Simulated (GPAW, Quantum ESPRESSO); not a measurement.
Consider MgO (Periclase, Fm-3m).

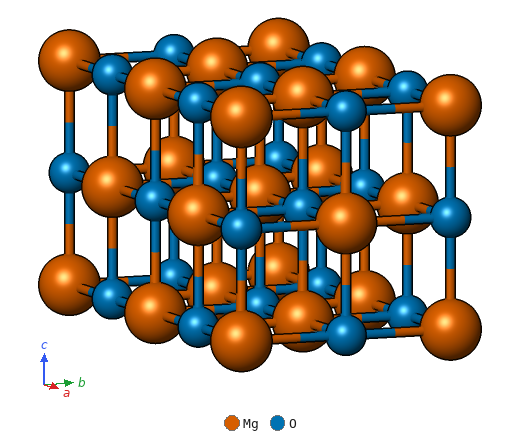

The structure (magnesium orange, oxygen blue). 2×1×1 conventional cells are drawn. Some periodic images of atoms are drawn too.

```xyz
2
Lattice="0.0000 2.1085 2.1085 2.1085 0.0000 2.1085 2.1085 2.1085 0.0000" Properties=species:S:1:pos:R:3 pbc="T T T"
Mg    0.0000    0.0000    0.0000
O     2.1085    2.1085    2.1085
```

Absorber: atom 1, with 6 O at 2.11 Å (octahedral, site symmetry m-3m). Method: Quantum ESPRESSO XSpectra, PBE, full core hole (charged cell), 26-atom cell with 6.7 Å between holes, 4×4×4 k points, dipole transitions, Lorentzian half width 0.3 eV up to 4 eV, rising linearly to 2.5 eV at 25 eV (counted from xe0, 2.1 eV below the zero used here).

The database entry behind the starting cell differs from later determinations by our own check (about 0.1 % long), so it need not match the best structure at ambient conditions.

Question: What does the Mg K edge look like?

Main maxima up to 24 eV above the zero (height): 3.8 eV (1.62), 10.0 eV (1.83) and 21.2 eV (0.76). A K edge sees empty p states on the absorber. The total-energy difference plus the lowest empty eigenvalue puts the zero at 1316.00 eV. One term is added: -12.99 eV, since the hole is spin-paired here and a spin-polarised one costs that much less in the free atom (computed apart). The photon energy is then 1303.01 eV. The tabulated edge of the element is 1303 eV. The functional and the charged cell's background leave an error of a few eV in such absolute values.

The Mg K spectrum (energy from the lowest empty level; intensity scaled to a mean of 1 over the first 20 eV; the points at xe0, where the cut of filled states can leave a spike, are interpolated):

```
E (eV)  intensity
  -2.0       0.03
  -0.5       0.04
   1.0       0.10
   2.5       0.56
   4.0       1.60
   5.5       1.11
   7.0       1.29
   8.5       1.65
  10.0       1.83
  11.5       1.47
  13.0       0.95
  14.5       0.71
  16.0       0.61
  17.5       0.63
  19.0       0.70
  20.5       0.75
  22.0       0.75
  23.5       0.71
  25.0       0.63
  26.5       0.54
  28.0       0.50
  29.5       0.48
  31.0       0.47
```

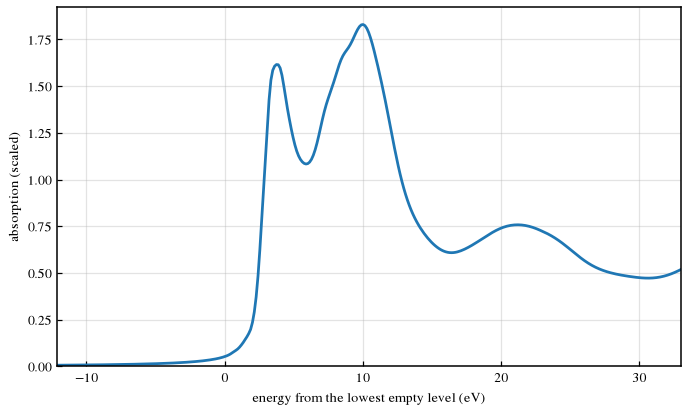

The Mg K edge.

Lifetime broadening is put in by hand, and intensities beyond about 20 eV depend on it and on the partial waves; weight that the partial waves miss at high energy is lost. The structure is a published determination, not relaxed.

Wall times of the underlying runs (PBE, MgO, cutoff 47 Ry), on shared hosts:

| program | run | atoms | k-mesh | core hole | hardware | wall time |
| --- | --- | --- | --- | --- | --- | --- |
| Quantum ESPRESSO's pw.x | SCF | 2 | 11×11×11 | – | 4 MPI ranks of Arm Neoverse V1 | 4.3 s |
| Quantum ESPRESSO's pw.x | SCF | 26 | 3×3×3 | FCH | 4 MPI ranks of Arm Neoverse V1 | 3.6 min |
| Quantum ESPRESSO's xspectra.x | a stored spectrum broadened anew | 26 | 4×4×4 | FCH | 1 thread of Arm Neoverse V1 | 1.3 s |

Each time is that of one step. Some steps read the files of earlier runs, which need not all be listed here.

[Banner, clock and machine lines of the logs are left out without a mark of their own.]

[Logs are printed without paths, hosts, clocks, repeated set-up lines and the standing remarks that a program may print on its own settings, such as how far it seeks lower states.]

[Hosts, paths, dates, database ids (printed as entryN), source tags and the programs' standing remarks are cut or masked in the printed files.]

[Lists of maxima count a maximum above −3 eV only where it reaches 4 % of the highest in the window and stands out from its surroundings by 2 % of it (1.5 % where it reaches 55 %); shoulders and weaker maxima are passed over, and of the rest the first, up to two pre-edge ones and the few strongest are named.]

[This study's Quantum ESPRESSO runs used version 7.5.]
